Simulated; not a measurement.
# SnS4: one candidate of a structure search, part 2 of 3

Aim: relax a trial structure of SnS4 and see where it ends.

DFT PBE, scalar-relativistic, plane waves, PAW.

**3. A loose first relaxation**

The input, input.yaml:

```yaml
crystal:
  lattice:
    - [-3.2704712, 3.2704712, 3.2704712]
    - [3.2704712, -3.2704712, 3.2704712]
    - [3.2704712, 3.2704712, -3.2704712]
  atoms:
    - { symbol: Sn, position: [0.0, 0.0, 0.0] }
    - { symbol: S, position: [0.0, 0.63058078, 0.0] }
    - { symbol: S, position: [0.36941922, 0.36941922, 0.36941922] }
    - { symbol: S, position: [0.0, 0.0, 0.63058078] }
    - { symbol: S, position: [0.63058078, 0.0, 0.0] }
basis:
  ecutwfc: 420
kpoints:
  mp_grid: { grid: [4, 4, 4] }
hamiltonian:
  xc: pbe
scf:
  occupations: { method: gaussian, width: 0.1 }
  lower_state_search: "off"
output:
  forces: true
  stress: true
  eigenvalues: true
relax:
  adjacent_minimum: "off"
  f_tol: 0.04
  max_steps: 70
  cell: { stress_tol: 0.4 }
```

Launch:

```console
$ dft run input.yaml --threads 1 --pin off --max-ram 2560MiB --backend cpu --events-out ev --progress --plain --runs-dir out
```

The log of the run:

```text
Warning: RAYON_NUM_THREADS=1 ignored (pool sized by the plan → 1); use --threads N
Engine: dft, aarch64-unknown-linux-gnu
Pseudopotentials: kind: paw
Pseudopotential: Sn, paw, valence charge 14, recommended cutoff 420 eV (normal), Sn.paw
Pseudopotential: S, paw, valence charge 6, recommended cutoff 420 eV (normal), S.paw
Functional definition: PBE
  parameter kappa = 0.804
  parameter beta = 0.06672455060314922
  exchange = pbe_x(kappa = kappa, mu = beta*pi^2/3)
  correlation = pbe_c(beta = beta)
Crystal: 5 atoms, lattice volume = 139.924 Å³
Basis set: ecut = 420 eV, 2731 PW (Γ), exchange–correlation on 80×80×80 points (8 copies of the dense FFT grid, shifted against one another)
Bands: 24, of which v1, the nominal top of the filled ones, is band 19 counted from 1 (18 counted from 0)
Symmetry: 24 space group operations
Space group: I-43m (ITA 217), of the structure as read, at distance tolerance 5.2e-5 Å
k-points: 8 of 64 (time reversal used)
Non-local potential: Sn, projectors of the file, l = 0: 2, l = 1: 2, l = 2: 2, l = 3: 2
Non-local potential: S, projectors of the file, l = 0: 2, l = 1: 2, l = 2: 2
PAW form: soft (Blöchl's): semilocal exchange-correlation on the pseudo side does not see the compensation charge
PAW one-centre angular grid: Sn, 590 points (default); XC on 64 Gauss nodes
PAW one-centre angular grid: S, 110 points (default); XC on 64 Gauss nodes
Initial density: superposition of atomic densities (neutral atoms: chi_scale 0, normalization atom), corrected by the library's trained network
Initial wavefunctions: pseudopotential atomic-orbital guess
Functional: x = pbe(κ = 0.804, μ = 0.2195149727645171), c = pbe(β = 0.06672455060314922)
SCF iter   1: F=—  HF=-9624.722867 eV  |F-HF|=—  |Δ(HF+E_count)|=         —  Δρ=1.93e-3  dr2=4.85e-3  ethr=1.77e-3  ⟨swp⟩=7.6  Hψ=1106  notcnv=0
preconditioner: auto → LDOS  [metal: Δε(μ)=0.061 eV  Ē_g=8.844 eV  σ=0.100 eV  W_gap=0.33  n_scr=18 (ndim 8)  ℏωp=16.6 eV  f_vac=0.094  D(μ)=12.80/eV (n_scr^D=140)  β→1.0]
SCF iter   2: F=—  HF=-9624.723668 eV  |F-HF|=—  |Δ(HF+E_count)|=   8.01e-4  Δρ=9.13e-4  dr2=7.75e-4  ethr=1.28e-5  ⟨swp⟩=2.1  Hψ=424  notcnv=0
SCF iter   3: F=—  HF=-9624.723529 eV  |F-HF|=—  |Δ(HF+E_count)|=   1.39e-4  Δρ=2.85e-4  dr2=1.57e-4  ethr=2.04e-6  ⟨swp⟩=2.0  Hψ=305  notcnv=0
SCF iter   4: F=—  HF=-9624.723513 eV  |F-HF|=—  |Δ(HF+E_count)|=   1.56e-5  Δρ=1.16e-4  dr2=2.40e-5  ethr=4.12e-7  ⟨swp⟩=2.0  Hψ=326  notcnv=0
SCF iter   5: F=—  HF=-9624.723501 eV  |F-HF|=—  |Δ(HF+E_count)|=   1.27e-5  Δρ=3.78e-5  dr2=2.42e-6  ethr=6.30e-8  ⟨swp⟩=2.6  Hψ=319  notcnv=0
SCF iter   6: F=-9624.723500 eV  HF=-9624.723500 eV  |F-HF|=2.24e-9  |Δ(HF+E_count)|=   5.97e-7  Δρ=5.00e-6  dr2=3.43e-8  ethr=2.63e-10  ⟨swp⟩=6.1  Hψ=1206  notcnv=0
SCF 1 converged in 6 iterations: F = -9624.723500 eV  dr2 = 3.43e-8
relax step   1: F+E_penalty+E_count = -9624.72349999 eV  Δ(F+E_penalty+E_count) = +0.000e0 eV  max|allowed force component| = 4.362e0 eV/Å  Δτ_max = 0.0000 Å  P = +21.327 GPa  Ω = 139.924 Å³  (6 SCF iters, dr2 threshold 1.00e-7 eV, accepted)
Crystal: 5 atoms, lattice volume = 145.849 Å³
Basis set: ecut = 420 eV, 2899 PW (Γ), exchange–correlation on 80×80×80 points (8 copies of the dense FFT grid, shifted against one another)
Initial density: handed on by an earlier stage of this run
Initial wavefunctions: those handed on with the density
iter 1 solved again at ethr=5.27e-4 eV; its pass at ethr=3.10e-3 eV (dr2=2.00e-1 eV) is discarded
SCF iter   1: F=—  HF=-9628.564906 eV  |F-HF|=—  |Δ(HF+E_count)|=         —  Δρ=9.39e-3  dr2=2.00e-1  ethr=5.27e-4  ⟨swp⟩=1.0  Hψ=1256  notcnv=0
preconditioner: auto → LDOS  [insulator: Δε(μ)=0.123 eV  Ē_g=7.975 eV  σ=0.100 eV  W_gap=0.61  n_scr=18 (ndim 8)  ℏωp=16.3 eV  f_vac=0.079  D(μ)=7.00/eV (n_scr^D=54)  ε∞_Penn≈5.2  β→1.0]
SCF iter   2: F=—  HF=-9628.513544 eV  |F-HF|=—  |Δ(HF+E_count)|=   5.14e-2  Δρ=4.91e-3  dr2=3.71e-2  ethr=5.25e-4  ⟨swp⟩=3.0  Hψ=369  notcnv=0
SCF iter   3: F=—  HF=-9628.505877 eV  |F-HF|=—  |Δ(HF+E_count)|=   7.67e-3  Δρ=1.18e-3  dr2=3.04e-3  ethr=9.76e-5  ⟨swp⟩=2.0  Hψ=298  notcnv=0
SCF iter   4: F=—  HF=-9628.505354 eV  |F-HF|=—  |Δ(HF+E_count)|=   5.23e-4  Δρ=2.55e-4  dr2=1.75e-4  ethr=8.01e-6  ⟨swp⟩=2.0  Hψ=261  notcnv=0
SCF iter   5: F=—  HF=-9628.505309 eV  |F-HF|=—  |Δ(HF+E_count)|=   4.47e-5  Δρ=6.58e-5  dr2=5.91e-6  ethr=4.61e-7  ⟨swp⟩=2.1  Hψ=314  notcnv=0
SCF iter   6: F=-9628.505310 eV  HF=-9628.505310 eV  |F-HF|=4.29e-8  |Δ(HF+E_count)|=   8.81e-7  Δρ=1.77e-5  dr2=3.02e-7  ethr=1.32e-9  ⟨swp⟩=7.9  Hψ=992  notcnv=0
SCF 2 converged in 6 iterations: F = -9628.505310 eV  dr2 = 3.02e-7
relax step   2: F+E_penalty+E_count = -9628.50531030 eV  Δ(F+E_penalty+E_count) = -3.782e0 eV  max|allowed force component| = 1.006e0 eV/Å  Δτ_max = 0.1994 Å  P = +2.252 GPa  Ω = 145.849 Å³  energy of the carried Pulay correction = -1.788e-3 eV  (6 SCF iters, dr2 threshold 5.00e-7 eV, accepted)
Crystal: 5 atoms, lattice volume = 126.024 Å³
Basis set: ecut = 420 eV, 2491 PW (Γ), exchange–correlation on 80×80×80 points (8 copies of the dense FFT grid, shifted against one another)
iter 1 solved again at ethr=7.51e-5 eV; its pass at ethr=3.10e-3 eV (dr2=2.85e-2 eV) is discarded
SCF iter   1: F=—  HF=-9629.159671 eV  |F-HF|=—  |Δ(HF+E_count)|=         —  Δρ=7.00e-3  dr2=2.83e-2  ethr=7.51e-5  ⟨swp⟩=1.5  Hψ=1255  notcnv=0
preconditioner: auto → LDOS  [insulator: Δε(μ)=0.189 eV  Ē_g=8.059 eV  σ=0.100 eV  W_gap=0.62  n_scr=18 (ndim 8)  ℏωp=17.5 eV  f_vac=0.031  D(μ)=3.44/eV (n_scr^D=18)  ε∞_Penn≈5.7  β→1.0]
SCF iter   2: F=—  HF=-9629.158582 eV  |F-HF|=—  |Δ(HF+E_count)|=   1.09e-3  Δρ=1.34e-3  dr2=1.46e-3  ethr=7.46e-5  ⟨swp⟩=2.0  Hψ=249  notcnv=0
SCF iter   3: F=—  HF=-9629.158294 eV  |F-HF|=—  |Δ(HF+E_count)|=   2.88e-4  Δρ=5.07e-4  dr2=3.21e-4  ethr=3.84e-6  ⟨swp⟩=2.0  Hψ=336  notcnv=0
SCF iter   4: F=—  HF=-9629.158120 eV  |F-HF|=—  |Δ(HF+E_count)|=   1.74e-4  Δρ=5.97e-5  dr2=5.29e-6  ethr=8.44e-7  ⟨swp⟩=2.0  Hψ=308  notcnv=0
SCF iter   5: F=—  HF=-9629.158122 eV  |F-HF|=—  |Δ(HF+E_count)|=   1.88e-6  Δρ=2.11e-5  dr2=5.58e-7  ethr=1.32e-9  ⟨swp⟩=8.4  Hψ=1010  notcnv=0
SCF iter   6: F=-9629.158122 eV  HF=-9629.158122 eV  |F-HF|=6.68e-9  |Δ(HF+E_count)|=   1.70e-7  Δρ=5.26e-6  dr2=3.48e-8  ethr=1.32e-9  ⟨swp⟩=5.2  Hψ=741  notcnv=0
SCF 3 converged in 6 iterations: F = -9629.158122 eV  dr2 = 3.48e-8
relax step   3: F+E_penalty+E_count = -9629.15812216 eV  Δ(F+E_penalty+E_count) = -6.528e-1 eV  max|allowed force component| = 5.648e-1 eV/Å  Δτ_max = 0.1653 Å  P = +2.213 GPa  Ω = 126.024 Å³  energy of the carried Pulay correction = +4.508e-3 eV  (6 SCF iters, dr2 threshold 5.00e-7 eV, accepted)
Crystal: 5 atoms, lattice volume = 116.718 Å³
Basis set: ecut = 420 eV, 2243 PW (Γ), exchange–correlation on 80×80×80 points (8 copies of the dense FFT grid, shifted against one another)
iter 1 solved again at ethr=3.82e-5 eV; its pass at ethr=3.10e-3 eV (dr2=1.45e-2 eV) is discarded
SCF iter   1: F=—  HF=-9629.284876 eV  |F-HF|=—  |Δ(HF+E_count)|=         —  Δρ=5.00e-3  dr2=1.51e-2  ethr=3.82e-5  ⟨swp⟩=2.0  Hψ=1245  notcnv=0
preconditioner: auto → LDOS  [insulator: Δε(μ)=0.238 eV  Ē_g=12.332 eV  σ=0.100 eV  W_gap=0.53  n_scr=18 (ndim 8)  ℏωp=21.2 eV  f_vac=0.023  D(μ)=2.44/eV (n_scr^D=12)  ε∞_Penn≈4.0  β→1.0]
SCF iter   2: F=—  HF=-9629.284149 eV  |F-HF|=—  |Δ(HF+E_count)|=   7.27e-4  Δρ=9.04e-4  dr2=5.27e-4  ethr=3.82e-5  ⟨swp⟩=2.5  Hψ=341  notcnv=0
SCF iter   3: F=—  HF=-9629.284061 eV  |F-HF|=—  |Δ(HF+E_count)|=   8.75e-5  Δρ=2.06e-4  dr2=5.31e-5  ethr=1.39e-6  ⟨swp⟩=2.0  Hψ=341  notcnv=0
SCF iter   4: F=—  HF=-9629.284066 eV  |F-HF|=—  |Δ(HF+E_count)|=   5.01e-6  Δρ=4.03e-5  dr2=1.98e-6  ethr=1.40e-7  ⟨swp⟩=2.0  Hψ=341  notcnv=0
SCF iter   5: F=-9629.284066 eV  HF=-9629.284066 eV  |F-HF|=2.48e-8  |Δ(HF+E_count)|=   1.38e-7  Δρ=7.70e-6  dr2=7.15e-8  ethr=1.32e-9  ⟨swp⟩=7.0  Hψ=916  notcnv=0
SCF 4 converged in 5 iterations: F = -9629.284066 eV  dr2 = 7.15e-8
relax step   4: F+E_penalty+E_count = -9629.28406589 eV  Δ(F+E_penalty+E_count) = -1.259e-1 eV  max|allowed force component| = 1.173e-1 eV/Å  Δτ_max = 0.1155 Å  P = +2.891 GPa  Ω = 116.718 Å³  energy of the carried Pulay correction = +7.800e-3 eV  (5 SCF iters, dr2 threshold 5.00e-7 eV, accepted)
Crystal: 5 atoms, lattice volume = 122.432 Å³
Basis set: ecut = 420 eV, 2347 PW (Γ), exchange–correlation on 80×80×80 points (8 copies of the dense FFT grid, shifted against one another)
iter 1 solved again at ethr=2.16e-5 eV; its pass at ethr=3.10e-3 eV (dr2=8.21e-3 eV) is discarded
SCF iter   1: F=—  HF=-9629.322136 eV  |F-HF|=—  |Δ(HF+E_count)|=         —  Δρ=2.10e-3  dr2=7.65e-3  ethr=2.16e-5  ⟨swp⟩=1.9  Hψ=1169  notcnv=0
preconditioner: auto → LDOS  [insulator: Δε(μ)=0.232 eV  Ē_g=7.862 eV  σ=0.100 eV  W_gap=0.54  n_scr=18 (ndim 8)  ℏωp=17.8 eV  f_vac=0.037  D(μ)=2.50/eV (n_scr^D=12)  ε∞_Penn≈6.1  β→1.0]
SCF iter   2: F=—  HF=-9629.320730 eV  |F-HF|=—  |Δ(HF+E_count)|=   1.41e-3  Δρ=1.02e-3  dr2=2.36e-3  ethr=2.01e-5  ⟨swp⟩=2.0  Hψ=341  notcnv=0
SCF iter   3: F=—  HF=-9629.319918 eV  |F-HF|=—  |Δ(HF+E_count)|=   8.12e-4  Δρ=3.27e-4  dr2=2.22e-4  ethr=6.22e-6  ⟨swp⟩=2.0  Hψ=341  notcnv=0
SCF iter   4: F=—  HF=-9629.319845 eV  |F-HF|=—  |Δ(HF+E_count)|=   7.31e-5  Δρ=5.27e-5  dr2=5.04e-6  ethr=5.84e-7  ⟨swp⟩=2.0  Hψ=318  notcnv=0
SCF iter   5: F=-9629.319846 eV  HF=-9629.319846 eV  |F-HF|=2.44e-8  |Δ(HF+E_count)|=   1.20e-6  Δρ=1.13e-5  dr2=1.40e-7  ethr=1.32e-9  ⟨swp⟩=7.8  Hψ=978  notcnv=0
SCF 5 converged in 5 iterations: F = -9629.319846 eV  dr2 = 1.40e-7
relax step   5: F+E_penalty+E_count = -9629.31984648 eV  Δ(F+E_penalty+E_count) = -3.578e-2 eV  max|allowed force component| = 1.210e-1 eV/Å  Δτ_max = 0.0184 Å  P = -0.544 GPa  Ω = 122.432 Å³  energy of the carried Pulay correction = +5.751e-3 eV  (5 SCF iters, dr2 threshold 5.00e-7 eV, accepted)
Crystal: 5 atoms, lattice volume = 123.269 Å³
iter 1 solved again at ethr=4.20e-6 eV; its pass at ethr=3.10e-3 eV (dr2=1.60e-3 eV) is discarded
SCF iter   1: F=—  HF=-9629.328311 eV  |F-HF|=—  |Δ(HF+E_count)|=         —  Δρ=1.63e-3  dr2=2.10e-3  ethr=4.20e-6  ⟨swp⟩=3.1  Hψ=1218  notcnv=0
preconditioner: auto → LDOS  [insulator: Δε(μ)=0.225 eV  Ē_g=7.912 eV  σ=0.100 eV  W_gap=0.54  n_scr=18 (ndim 8)  ℏωp=17.7 eV  f_vac=0.035  D(μ)=2.54/eV (n_scr^D=12)  ε∞_Penn≈6.0  β→1.0]
SCF iter   2: F=—  HF=-9629.328219 eV  |F-HF|=—  |Δ(HF+E_count)|=   9.23e-5  Δρ=2.86e-4  dr2=1.92e-4  ethr=4.20e-6  ⟨swp⟩=2.5  Hψ=322  notcnv=0
SCF iter   3: F=—  HF=-9629.328242 eV  |F-HF|=—  |Δ(HF+E_count)|=   2.34e-5  Δρ=1.61e-4  dr2=6.84e-5  ethr=5.04e-7  ⟨swp⟩=2.0  Hψ=344  notcnv=0
SCF iter   4: F=—  HF=-9629.328218 eV  |F-HF|=—  |Δ(HF+E_count)|=   2.41e-5  Δρ=4.51e-5  dr2=5.99e-6  ethr=1.80e-7  ⟨swp⟩=2.1  Hψ=314  notcnv=0
SCF iter   5: F=-9629.328216 eV  HF=-9629.328216 eV  |F-HF|=1.81e-7  |Δ(HF+E_count)|=   1.91e-6  Δρ=8.28e-6  dr2=1.83e-7  ethr=1.32e-9  ⟨swp⟩=5.2  Hψ=1015  notcnv=0
SCF 6 converged in 5 iterations: F = -9629.328216 eV  dr2 = 1.83e-7
relax step   6: F+E_penalty+E_count = -9629.32821620 eV  Δ(F+E_penalty+E_count) = -8.370e-3 eV  max|allowed force component| = 4.836e-2 eV/Å  Δτ_max = 0.0386 Å  P = +0.070 GPa  Ω = 123.269 Å³  energy of the carried Pulay correction = +5.458e-3 eV  (5 SCF iters, dr2 threshold 5.00e-7 eV, accepted)
Crystal: 5 atoms, lattice volume = 122.740 Å³
iter 1 solved again at ethr=4.22e-7 eV; its pass at ethr=3.10e-3 eV (dr2=1.60e-4 eV) is discarded
SCF iter   1: F=—  HF=-9629.330154 eV  |F-HF|=—  |Δ(HF+E_count)|=         —  Δρ=5.19e-4  dr2=1.87e-4  ethr=4.22e-7  ⟨swp⟩=3.0  Hψ=1149  notcnv=0
preconditioner: auto → LDOS  [insulator: Δε(μ)=0.229 eV  Ē_g=7.905 eV  σ=0.100 eV  W_gap=0.54  n_scr=18 (ndim 8)  ℏωp=17.7 eV  f_vac=0.034  D(μ)=2.51/eV (n_scr^D=12)  ε∞_Penn≈6.0  β→1.0]
SCF iter   2: F=—  HF=-9629.330146 eV  |F-HF|=—  |Δ(HF+E_count)|=   8.60e-6  Δρ=7.88e-5  dr2=8.70e-6  ethr=4.22e-7  ⟨swp⟩=2.8  Hψ=331  notcnv=0
SCF iter   3: F=—  HF=-9629.330194 eV  |F-HF|=—  |Δ(HF+E_count)|=   4.81e-5  Δρ=3.45e-5  dr2=3.08e-6  ethr=2.29e-8  ⟨swp⟩=2.1  Hψ=302  notcnv=0
SCF iter   4: F=-9629.330193 eV  HF=-9629.330193 eV  |F-HF|=8.84e-8  |Δ(HF+E_count)|=   1.06e-6  Δρ=8.48e-6  dr2=1.23e-7  ethr=3.85e-10  ⟨swp⟩=4.5  Hψ=976  notcnv=0
SCF 7 converged in 4 iterations: F = -9629.330193 eV  dr2 = 1.23e-7
relax step   7: F+E_penalty+E_count = -9629.33019274 eV  Δ(F+E_penalty+E_count) = -1.977e-3 eV  max|allowed force component| = 3.584e-3 eV/Å  Δτ_max = 0.0125 Å  P = -0.035 GPa  Ω = 122.740 Å³  energy of the carried Pulay correction = +5.643e-3 eV  (4 SCF iters, dr2 threshold 1.46e-7 eV, accepted)
Initial wavefunctions: pseudopotential atomic-orbital guess (no wavefunctions were taken with the density)
iter 1 solved again at ethr=4.67e-7 eV; its pass at ethr=3.10e-3 eV (dr2=1.78e-4 eV) is discarded
SCF iter   1: F=—  HF=-9629.328232 eV  |F-HF|=—  |Δ(HF+E_count)|=         —  Δρ=7.98e-5  dr2=1.29e-6  ethr=4.67e-7  ⟨swp⟩=3.6  Hψ=1516  notcnv=0
preconditioner: auto → LDOS  [insulator: Δε(μ)=0.229 eV  Ē_g=7.904 eV  σ=0.100 eV  W_gap=0.54  n_scr=18 (ndim 8)  ℏωp=17.7 eV  f_vac=0.034  D(μ)=2.51/eV (n_scr^D=12)  ε∞_Penn≈6.0  β→1.0]
SCF iter   2: F=—  HF=-9629.328283 eV  |F-HF|=—  |Δ(HF+E_count)|=   5.09e-5  Δρ=2.26e-5  dr2=3.79e-7  ethr=3.40e-9  ⟨swp⟩=2.0  Hψ=344  notcnv=0
SCF iter   3: F=—  HF=-9629.328282 eV  |F-HF|=—  |Δ(HF+E_count)|=   2.09e-7  Δρ=4.94e-6  dr2=2.75e-8  ethr=9.96e-10  ⟨swp⟩=2.1  Hψ=332  notcnv=0
SCF iter   4: F=-9629.328282 eV  HF=-9629.328282 eV  |F-HF|=2.36e-9  |Δ(HF+E_count)|=   9.67e-9  Δρ=1.03e-6  dr2=2.93e-9  ethr=8.42e-12  ⟨swp⟩=4.5  Hψ=950  notcnv=0
SCF 8 converged in 4 iterations: F = -9629.328282 eV  dr2 = 2.93e-9
relax step   8: F+E_penalty+E_count = -9629.32828243 eV  Δ(F+E_penalty+E_count) = +1.910e-3 eV  max|allowed force component| = 3.353e-3 eV/Å  Δτ_max = 0.0000 Å  P = -0.073 GPa  Ω = 122.740 Å³  stress off target by 7.28e-2 GPa  SCF on the basis re-selected at this cell (its energy is not comparable with the rows above)  (4 SCF iters)
basis re-selected at this cell: Δ(F+E_penalty+E_count) = +1.910e-3 eV, ΔP = -0.037 GPa vs the last step (what re-selecting the basis moved, of the pressure what is left beyond the Pulay correction that the steps carried, after the strain that the cell walked since its last selection, with what the two solves' SCF thresholds leave and, on support functions, any second-order correction that the steps lacked; it is no measure of the basis error at this ecutwfc). This SCF's stress stands 7.28e-2 GPa from its target on what of the cell is left free (relax.cell.stress_tol is 4.00e-1 GPa) and its largest allowed force component is 3.35e-3 eV/Å (relax.f_tol is 4.00e-2 eV/Å): within both
SCF converged after 4 iterations
Free energy (F): -9629.328282 eV
Harris-Foulkes:  -9629.328282 eV  (|F-HF|=2.36e-9)
Internal energy: -9629.315720 eV  (E = F + TS)
E sigma→0 (E₀):  -9629.322001 eV
Entropy (-TS):   -0.012562 eV (-2.512 meV/atom)
Fermi energy:    4.838381 eV
--- Per-component energies (eV) ---
  E_band       = -179.391807
  E_kinetic    = 601.806140
  E_local      = -1897.270158  (includes V_loc(G=0)·N_el)
  E_nonlocal   = 85.360037
  E_hartree    = 923.746951
  E_xc         = -762.900093
  E_vxc        = -435.327870  (∫ρ·V_xc dr)
  E_paw        = -6541.304772  (= ΣΔE_a)
  E_vpaw       = -381.455508  (= ΣTr[D̂ρ^β])
  E_aug_tail   = 0.000006  (compensation charges beyond the density's cutoff)
  E_ewald      = -2038.753831
  E_smearing   = -0.012562  (= −TS)
  E_closure    = 0.000000  (closes the sum)
  Σ components = -9629.328282   (vs F -9629.328282, Δ=0.00e0)
--- Forces (eV/Å), atoms counted from 1 ---
  atom   1  Sn    -0.00000000    -0.00000000     0.00000000
  atom   2  S      0.00335347    -0.00335347     0.00335347
  atom   3  S     -0.00335347    -0.00335347    -0.00335347
  atom   4  S      0.00335347     0.00335347    -0.00335347
  atom   5  S     -0.00335347     0.00335347     0.00335347
  max |Σ_I F_I| component: 4.55e-17 eV/Å
--- Stress (GPa, compression-positive) ---
       -0.072834      -0.000000       0.000000
        0.000000      -0.072834       0.000000
        0.000000       0.000000      -0.072834
  P = ⅓ Tr σ = -0.0728 GPa (-0.728 kbar)
--- Band table (eV; the first three rows and the last of 8) ---
  k-point 0: bands = ["-16.5934", "-16.5934", "-16.5934", "-16.4999", "-16.4999", "-9.0942", "-6.4175", "-6.4175", "-6.4175", "-0.2132", "-0.2132", "-0.2132", "-0.0135", "2.0366", "2.0366", "2.0366", "4.9125", "4.9125", "4.9125", "5.8908", "5.8908", "6.3437", "10.0722", "10.0722"]
  k-point 1: bands = ["-16.5936", "-16.5909", "-16.5881", "-16.5001", "-16.5001", "-8.7945", "-6.8560", "-6.6229", "-6.4554", "-1.4642", "-0.1695", "0.5151", "2.0314", "2.1731", "2.2004", "2.6293", "3.9604", "4.1280", "5.0320", "5.4614", "5.5008", "6.4742", "10.5464", "10.7924"]
  k-point 2: bands = ["-16.5939", "-16.5885", "-16.5827", "-16.5004", "-16.5003", "-8.1824", "-7.6323", "-6.7949", "-6.4925", "-1.8186", "-0.1229", "1.7903", "2.3434", "2.6064", "2.7191", "3.1643", "3.3021", "3.9844", "4.1466", "5.0371", "5.1757", "7.0242", "8.4335", "10.8730"]
  k-point 7: bands = ["-16.5830", "-16.5830", "-16.5830", "-16.5011", "-16.5011", "-7.5290", "-7.5290", "-7.5290", "-6.5147", "-3.2260", "0.9238", "0.9238", "2.3465", "2.3465", "2.3465", "4.4250", "4.4250", "4.4250", "5.7688", "5.7688", "5.7688", "8.3450", "8.3606", "8.3606"]
--- Relaxed structure (7 steps of the walk, 7 accepted, 1 SCFs on fresh bases) ---
  F+E_penalty+E_count = -9629.32828243 eV   max|allowed force component| = 3.353e-3 eV/Å   (the final SCF, on the basis selected at the relaxed cell)
  cell:  # Å, volume = 122.7399 Å³
    - [-3.13070380145289, 3.13070380145289, 3.13070380145289]
    - [3.13070380145289, -3.13070380145289, 3.13070380145289]
    - [3.13070380145289, 3.13070380145289, -3.13070380145289]
  atoms:
    - { symbol: Sn, position: [-1.060840086882169e-19, -3.076436251958275e-18, 1.1138820912262712e-18] }
    - { symbol: S, position: [0.0, 0.547172607686832, 0.0] }
    - { symbol: S, position: [0.45282739231316804, 0.45282739231316804, 0.45282739231316804] }
    - { symbol: S, position: [0.0, 0.0, 0.547172607686832] }
    - { symbol: S, position: [0.547172607686832, 0.0, 0.0] }
```

It took 18 s on 1 thread of Arm Neoverse V2, shared host; peak memory 0.34 GiB.

Relaxation path:

| step | E - E(step 1) (eV/cell) | largest force component (eV/Å) | pressure (GPa) | volume (Å³) |
| --- | --- | --- | --- | --- |
| 1 | 0.0000 | 4.3623 | 21.33 | 139.92 |
| 2 | -3.7818 | 1.0063 | 2.25 | 145.85 |
| 3 | -4.4346 | 0.5648 | 2.21 | 126.02 |
| 4 | -4.5606 | 0.1173 | 2.89 | 116.72 |
| 5 | -4.5963 | 0.1210 | -0.54 | 122.43 |
| 6 | -4.6047 | 0.0484 | 0.07 | 123.27 |
| 7 | -4.6067 | 0.0036 | -0.04 | 122.74 |
| 8 | -4.6048 | 0.0034 | -0.07 | 122.74 |

Step 1 is the start. Step 8 repeats the geometry before it on a plane-wave basis chosen anew for that cell, so its energy need not be comparable with the rows above.

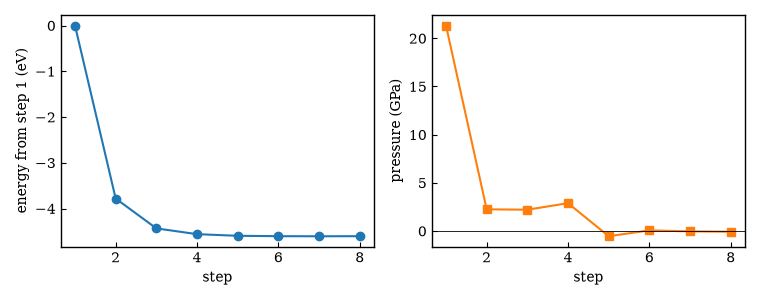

Energy and pressure along the relaxation.

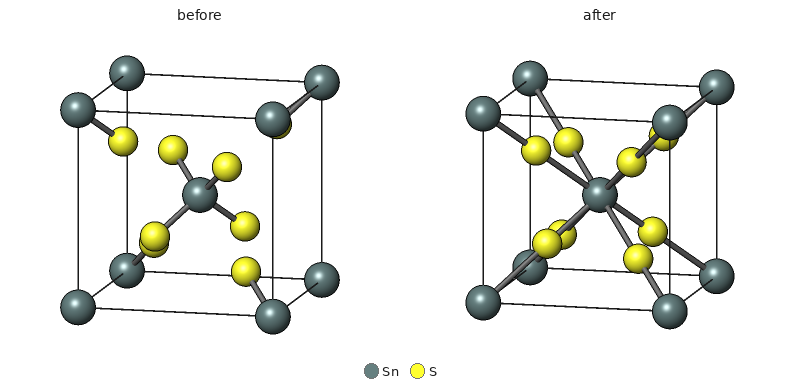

The structure before (left) and after (right) the relaxation, drawn at the same scale.

Lengths and angles in the start's conventional setting:

|  | before | after | change |
| --- | --- | --- | --- |
| a (Å) | 6.541 | 6.261 | -4.3 % |
| b (Å) | 6.541 | 6.261 | -4.3 % |
| c (Å) | 6.541 | 6.261 | -4.3 % |
| volume (Å³/atom) | 27.98 | 24.55 | -12.3 % |
| shortest distance (Å) | 2.093 | 2.455 | +17.3 % |
| space group (0.01 Å) | I-43m | I-43m | same |

The run keeps the 24 symmetry operations of the start, so it could not have lowered the symmetry.

(Continued in part 3 of 3.)
